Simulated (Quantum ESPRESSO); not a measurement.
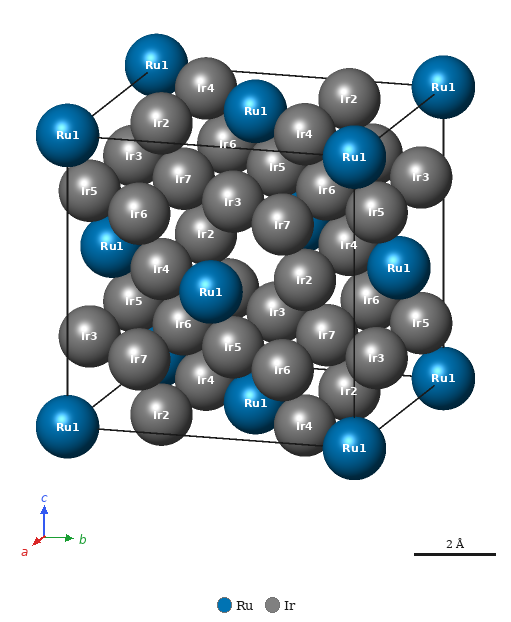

**Figure 1.** The structure (spheres-only view of the cell 4 times as large as that of the calculation, set on its symmetry axes, seen slightly off an axis; atoms are numbered from 1 in the order of the input). An atom can appear more than once, as a periodic image.

## Run report: Ir$_{6}$Ru, band-structure run (part 1 of 2)

Ir$_{6}$Ru (7 atoms in the cell), computed with Kohn-Sham DFT of a periodic cell, PBEsol, PseudoDojo 0.5 SR PBE stringent, no spin polarisation (Quantum ESPRESSO 7.5).

The structure was made by swapping elements on the sites of another compound; it need not be a known phase.

Input file
```
&CONTROL
  calculation = 'scf'
  prefix = 'pwscf'
  outdir = './tmp'
  pseudo_dir = './pseudo'
  tprnfor = .true.
  tstress = .true.
  disk_io = 'low'
/
&SYSTEM
  ibrav = 0
  nat = 7
  ntyp = 2
  ecutwfc = 84
  nbnd = 75
  input_dft = 'pbesol'
  occupations = 'smearing'
  smearing = 'fd'
  degauss = 0.01469973
/
&ELECTRONS
  conv_thr = 1.4d-09
  electron_maxstep = 120
  mixing_beta = 0.5
/
ATOMIC_SPECIES
Ru   101.0700 Ru.upf
Ir   192.2170 Ir.upf
CELL_PARAMETERS bohr
   0.0000000000    7.0379900216    7.0379900216
   7.0379900216    0.0000000000    7.0379900216
   7.0379900216    7.0379900216    0.0000000000
ATOMIC_POSITIONS bohr
Ru     0.0000000000    0.0000000000    0.0000000000
Ir     3.5189950108    3.5189950108    7.0379900216
Ir     3.5189950108    7.0379900216    3.5189950108
Ir     3.5189950108    3.5189950108    0.0000000000
Ir     3.5189950108    0.0000000000    3.5189950108
Ir     7.0379900216    3.5189950108    3.5189950108
Ir     0.0000000000    3.5189950108    3.5189950108
K_POINTS automatic
6 6 6 0 0 0
```

File bands.in
```
&CONTROL
  calculation = 'bands'
  prefix = 'pwscf'
  outdir = './tmp'
  pseudo_dir = './pseudo'
  disk_io = 'low'
  verbosity = 'high'
/
&SYSTEM
  ibrav = 0
  nat = 7
  ntyp = 2
  ecutwfc = 84
  nbnd = 75
  input_dft = 'pbesol'
  occupations = 'smearing'
  smearing = 'fd'
  degauss = 0.01469973
/
&ELECTRONS
  conv_thr = 1d-08
  electron_maxstep = 120
  mixing_beta = 0.5
  diago_full_acc = .true.
/
ATOMIC_SPECIES
Ru   101.0700 Ru.upf
Ir   192.2170 Ir.upf
CELL_PARAMETERS bohr
   0.0000000000    7.0379900216    7.0379900216
   7.0379900216    0.0000000000    7.0379900216
   7.0379900216    7.0379900216    0.0000000000
ATOMIC_POSITIONS bohr
Ru     0.0000000000    0.0000000000    0.0000000000
Ir     3.5189950108    3.5189950108    7.0379900216
Ir     3.5189950108    7.0379900216    3.5189950108
Ir     3.5189950108    3.5189950108    0.0000000000
Ir     3.5189950108    0.0000000000    3.5189950108
Ir     7.0379900216    3.5189950108    3.5189950108
Ir     0.0000000000    3.5189950108    3.5189950108
K_POINTS crystal
60
 0.0000000000  0.0000000000  0.0000000000 1
 0.0625000000  0.0000000000  0.0625000000 1
 0.1250000000  0.0000000000  0.1250000000 1
 0.1875000000  0.0000000000  0.1875000000 1
 0.2500000000  0.0000000000  0.2500000000 1
 0.3125000000  0.0000000000  0.3125000000 1
 0.3750000000  0.0000000000  0.3750000000 1
 0.4375000000  0.0000000000  0.4375000000 1
 0.5000000000  0.0000000000  0.5000000000 1
 0.5000000000  0.0625000000  0.5625000000 1
 0.5000000000  0.1250000000  0.6250000000 1
 0.5000000000  0.1875000000  0.6875000000 1
 0.5000000000  0.2500000000  0.7500000000 1
 0.4375000000  0.3125000000  0.7500000000 1
 0.3750000000  0.3750000000  0.7500000000 1
 0.3375000000  0.3375000000  0.6750000000 1
 0.3000000000  0.3000000000  0.6000000000 1
 0.2625000000  0.2625000000  0.5250000000 1
 0.2250000000  0.2250000000  0.4500000000 1
 0.1875000000  0.1875000000  0.3750000000 1
 0.1500000000  0.1500000000  0.3000000000 1
 0.1125000000  0.1125000000  0.2250000000 1
 0.0750000000  0.0750000000  0.1500000000 1
 0.0375000000  0.0375000000  0.0750000000 1
 0.0000000000  0.0000000000  0.0000000000 1
 0.0625000000  0.0625000000  0.0625000000 1
 0.1250000000  0.1250000000  0.1250000000 1
 0.1875000000  0.1875000000  0.1875000000 1
 0.2500000000  0.2500000000  0.2500000000 1
 0.3125000000  0.3125000000  0.3125000000 1
 0.3750000000  0.3750000000  0.3750000000 1
 0.4375000000  0.4375000000  0.4375000000 1
 0.5000000000  0.5000000000  0.5000000000 1
 0.5250000000  0.4500000000  0.5250000000 1
 0.5500000000  0.4000000000  0.5500000000 1
 0.5750000000  0.3500000000  0.5750000000 1
 0.6000000000  0.3000000000  0.6000000000 1
 0.6250000000  0.2500000000  0.6250000000 1
 0.5833333333  0.2500000000  0.6666666667 1
 0.5416666667  0.2500000000  0.7083333333 1
 0.5000000000  0.2500000000  0.7500000000 1
 0.5000000000  0.2857142857  0.7142857143 1
 0.5000000000  0.3214285714  0.6785714286 1
 0.5000000000  0.3571428571  0.6428571429 1
 0.5000000000  0.3928571429  0.6071428571 1
 0.5000000000  0.4285714286  0.5714285714 1
 0.5000000000  0.4642857143  0.5357142857 1
 0.5000000000  0.5000000000  0.5000000000 1
 0.4821428571  0.4821428571  0.5357142857 1
 0.4642857143  0.4642857143  0.5714285714 1
 0.4464285714  0.4464285714  0.6071428571 1
 0.4285714286  0.4285714286  0.6428571429 1
 0.4107142857  0.4107142857  0.6785714286 1
 0.3928571429  0.3928571429  0.7142857143 1
 0.3750000000  0.3750000000  0.7500000000 1
 0.6250000000  0.2500000000  0.6250000000 1
 0.5937500000  0.1875000000  0.5937500000 1
 0.5625000000  0.1250000000  0.5625000000 1
 0.5312500000  0.0625000000  0.5312500000 1
 0.5000000000  0.0000000000  0.5000000000 1
```

Hardware: 1 thread of Intel Xeon (Sapphire Rapids), 16 GiB of memory available, shared host.

Run as:
```bash
OMP_NUM_THREADS=1 pw.x -in pw.in > pw.out
OMP_NUM_THREADS=1 pw.x -in bands.in > bands.out
```

Output
```
This program is part of the open-source Quantum ESPRESSO suite
     for quantum simulation of materials; please cite
         "P. Giannozzi et al., J. Phys.:Condens. Matter 21 395502 (2009);
         "P. Giannozzi et al., J. Phys.:Condens. Matter 29 465901 (2017);
         "P. Giannozzi et al., J. Chem. Phys. 152 154105 (2020);
          URL
     in publications or presentations arising from this work. More details at

     IMPORTANT: XC functional enforced from input :
     Exchange-correlation= PBESOL
                           (   1   4  10   8   0   0   0)
     Any further DFT definition will be discarded
     Please, verify this is what you really want

     Message from routine setup:
     using ibrav=0 with symmetry is DISCOURAGED, use correct ibrav instead

     G-vector sticks info
     --------------------
     sticks:   dense  smooth     PW     G-vecs:    dense   smooth      PW
     Sum        2287    2287    649                72377    72377   10849

     Using Slab Decomposition

     bravais-lattice index     =            0
     lattice parameter (alat)  =       9.9532  a.u.
     unit-cell volume          =     697.2298 (a.u.)^3
     number of atoms/cell      =            7
     number of atomic types    =            2
     number of electrons       =       118.00
     number of Kohn-Sham states=           75
     kinetic-energy cutoff     =      84.0000  Ry
     charge density cutoff     =     336.0000  Ry
     scf convergence threshold =      1.4E-09
     mixing beta               =       0.5000
     number of iterations used =            8  plain     mixing
     Exchange-correlation= PBESOL
                           (   1   4  10   8   0   0   0)

     celldm(1)=   9.953221  celldm(2)=   0.000000  celldm(3)=   0.000000
     celldm(4)=   0.000000  celldm(5)=   0.000000  celldm(6)=   0.000000

     crystal axes: (cart. coord. in units of alat)
               a(1) = (   0.000000   0.707107   0.707107 )
               a(2) = (   0.707107   0.000000   0.707107 )
               a(3) = (   0.707107   0.707107   0.000000 )

     reciprocal axes: (cart. coord. in units 2 pi/alat)
               b(1) = ( -0.707107  0.707107  0.707107 )
               b(2) = (  0.707107 -0.707107  0.707107 )
               b(3) = (  0.707107  0.707107 -0.707107 )

     PseudoPot. # 1 for Ru read from file:
     Ru.upf
     Pseudo is Norm-conserving + core correction, Zval = 16.0
     Generated using ONCVPSP code by D. R. Hamann
     Using radial grid of 1584 points,  6 beta functions with:
                l(1) =   0
                l(2) =   0
                l(3) =   1
                l(4) =   1
                l(5) =   2
                l(6) =   2

     PseudoPot. # 2 for Ir read from file:
     Ir.upf
     Pseudo is Norm-conserving + core correction, Zval = 17.0
     Generated using ONCVPSP code by D. R. Hamann
     Using radial grid of 1310 points,  8 beta functions with:
                l(1) =   0
                l(2) =   0
                l(3) =   1
                l(4) =   1
                l(5) =   2
                l(6) =   2
                l(7) =   3
                l(8) =   3

     atomic species   valence    mass     pseudopotential
     Ru               16.00   101.07000     Ru( 1.00)
     Ir               17.00   192.21700     Ir( 1.00)

     48 Sym. Ops., with inversion, found

   Cartesian axes

     site n.     atom                  positions (alat units)
         1        Ru     tau(   1) = (   0.0000000   0.0000000   0.0000000  )
         2        Ir     tau(   2) = (   0.3535534   0.3535534   0.7071068  )
         3        Ir     tau(   3) = (   0.3535534   0.7071068   0.3535534  )
         4        Ir     tau(   4) = (   0.3535534   0.3535534   0.0000000  )
         5        Ir     tau(   5) = (   0.3535534   0.0000000   0.3535534  )
         6        Ir     tau(   6) = (   0.7071068   0.3535534   0.3535534  )
         7        Ir     tau(   7) = (   0.0000000   0.3535534   0.3535534  )

     number of k points=    16  Fermi-Dirac smearing, width (Ry)=  0.0147
                       cart. coord. in units 2pi/alat
        k(    1) = (   0.0000000   0.0000000   0.0000000), wk =   0.0092593
        k(    2) = (   0.1178511   0.1178511  -0.1178511), wk =   0.0740741
        k(    3) = (   0.2357023   0.2357023  -0.2357023), wk =   0.0740741
        k(    4) = (  -0.3535534  -0.3535534   0.3535534), wk =   0.0370370
        k(    5) = (   0.2357023   0.0000000  -0.0000000), wk =   0.0555556
        k(    6) = (   0.3535534   0.1178511  -0.1178511), wk =   0.2222222
        k(    7) = (  -0.2357023  -0.4714045   0.4714045), wk =   0.2222222
        k(    8) = (  -0.1178511  -0.3535534   0.3535534), wk =   0.2222222
        k(    9) = (   0.0000000  -0.2357023   0.2357023), wk =   0.1111111
        k(   10) = (   0.4714045   0.0000000  -0.0000000), wk =   0.0555556
        k(   11) = (  -0.1178511  -0.5892557   0.5892557), wk =   0.2222222
        k(   12) = (  -0.0000000  -0.4714045   0.4714045), wk =   0.1111111
        k(   13) = (  -0.7071068   0.0000000   0.0000000), wk =   0.0277778
        k(   14) = (  -0.2357023  -0.4714045   0.7071068), wk =   0.2222222
        k(   15) = (  -0.1178511  -0.3535534   0.5892557), wk =   0.2222222
        k(   16) = (  -0.7071068   0.2357023   0.0000000), wk =   0.1111111

     Dense  grid:    72377 G-vectors     FFT dimensions: (  60,  60,  60)

     Initial potential from superposition of free atoms

     starting charge     117.9983, renormalised to     118.0000
     Starting wfcs are   70 randomized atomic wfcs +    5 random wfcs

     Self-consistent Calculation

     iteration #  1     ecut=    84.00 Ry     beta= 0.50
     Davidson diagonalization with overlap
     ethr =  1.00E-02,  avg # of iterations =  4.1

     total energy              =   -1580.95748694 Ry
     estimated scf accuracy    <       1.64015317 Ry

     iteration #  2     ecut=    84.00 Ry     beta= 0.50
     Davidson diagonalization with overlap
     ethr =  1.39E-03,  avg # of iterations =  3.3

     total energy              =   -1581.17104010 Ry
     estimated scf accuracy    <       9.72919807 Ry

     iteration #  3     ecut=    84.00 Ry     beta= 0.50
     Davidson diagonalization with overlap
     ethr =  1.39E-03,  avg # of iterations =  2.1

     total energy              =   -1581.83422937 Ry
     estimated scf accuracy    <       0.30878759 Ry

     iteration #  4     ecut=    84.00 Ry     beta= 0.50
     Davidson diagonalization with overlap
     ethr =  2.62E-04,  avg # of iterations =  2.7

     total energy              =   -1581.87285234 Ry
     estimated scf accuracy    <       0.24064852 Ry

     iteration #  5     ecut=    84.00 Ry     beta= 0.50
     Davidson diagonalization with overlap
     ethr =  2.04E-04,  avg # of iterations =  1.1

     total energy              =   -1581.89904963 Ry
     estimated scf accuracy    <       0.00971171 Ry

     iteration #  6     ecut=    84.00 Ry     beta= 0.50
     Davidson diagonalization with overlap
     ethr =  8.23E-06,  avg # of iterations =  7.7

     total energy              =   -1581.89962202 Ry
     estimated scf accuracy    <       0.00163253 Ry

     iteration #  7     ecut=    84.00 Ry     beta= 0.50
     Davidson diagonalization with overlap
     c_bands:  1 eigenvalues not converged
     ethr =  1.38E-06,  avg # of iterations =  4.0

     total energy              =   -1581.89969580 Ry
     estimated scf accuracy    <       0.00009455 Ry

     iteration #  8     ecut=    84.00 Ry     beta= 0.50
     Davidson diagonalization with overlap
     ethr =  8.01E-08,  avg # of iterations =  4.1

     total energy              =   -1581.89971656 Ry
     estimated scf accuracy    <       0.00006174 Ry

     iteration #  9     ecut=    84.00 Ry     beta= 0.50
     Davidson diagonalization with overlap
     ethr =  5.23E-08,  avg # of iterations =  1.2

     total energy              =   -1581.89972148 Ry
     estimated scf accuracy    <       0.00000007 Ry

     iteration # 10     ecut=    84.00 Ry     beta= 0.50
     Davidson diagonalization with overlap
     ethr =  5.68E-11,  avg # of iterations =  5.2

     total energy              =   -1581.89972164 Ry
     estimated scf accuracy    <       0.00000006 Ry

     iteration # 11     ecut=    84.00 Ry     beta= 0.50
     Davidson diagonalization with overlap
     ethr =  4.90E-11,  avg # of iterations =  1.1

     End of self-consistent calculation

          k = 0.0000 0.0000 0.0000 (  9185 PWs)   bands (ev):

   -68.8395 -68.7720 -68.7720 -68.7720 -68.7389 -68.7389 -49.4791 -26.3574
   -26.1322 -26.1322 -26.1322 -25.8608 -25.8608 -25.8608 -25.6105 -25.6105
   -25.6105 -25.4206 -25.4206 -25.2898 -25.2898 -25.2898 -25.1874 -25.1874
   -25.1874 -19.4943 -19.4943 -19.4943  13.2209  15.6171  15.6467  15.6467
    15.6467  16.5909  16.5909  17.2680  17.2680  17.2680  17.4192  19.9173
    19.9173  19.9173  19.9221  19.9221  19.9221  21.7019  21.7019  22.4874
    22.4874  22.4874  23.3759  24.0799  24.0799  24.3801  24.3801  24.3801
    25.3287  25.3287  25.4742  25.4742  25.4742  25.5249  25.6263  25.6263
    25.6263  26.1355  26.1355  26.1355  27.0332  27.0332  27.0332  31.8926
    31.8926  31.8926  34.2425

          k = 0.1179 0.1179-0.1179 (  9099 PWs)   bands (ev):

   -68.8350 -68.7766 -68.7698 -68.7698 -68.7411 -68.7411 -49.4792 -26.3183
   -26.1264 -26.0971 -26.0971 -25.8562 -25.8340 -25.8340 -25.6285 -25.6285
   -25.6016 -25.4427 -25.4427 -25.3382 -25.2957 -25.2957 -25.2064 -25.2064
   -25.1969 -19.5052 -19.4969 -19.4969  13.5387  15.7184  15.8746  15.9135
    15.9135  16.7966  16.7966  17.3083  17.5061  17.5061  17.6245  19.6821
    19.8252  19.8252  20.0722  20.0722  20.1948  21.5364  21.6868  21.6868
    22.4603  22.4603  22.7938  22.9472  22.9472  23.3609  23.9508  23.9508
    24.3991  24.3991  25.0036  25.0036  25.0495  25.4970  25.5887  25.5887
    25.9545  25.9579  26.7109  26.7109  27.6487  28.2237  28.2237  31.9501
    31.9501  32.7905  34.5363

          k = 0.2357 0.2357-0.2357 (  9066 PWs)   bands (ev):
```

The PBEsol band structure behind this (7 atoms in its input) needed 13 min (wall time) on one thread of Intel Xeon Platinum 8488C (Sapphire Rapids). The machine was shared with other jobs, which can slow a run.
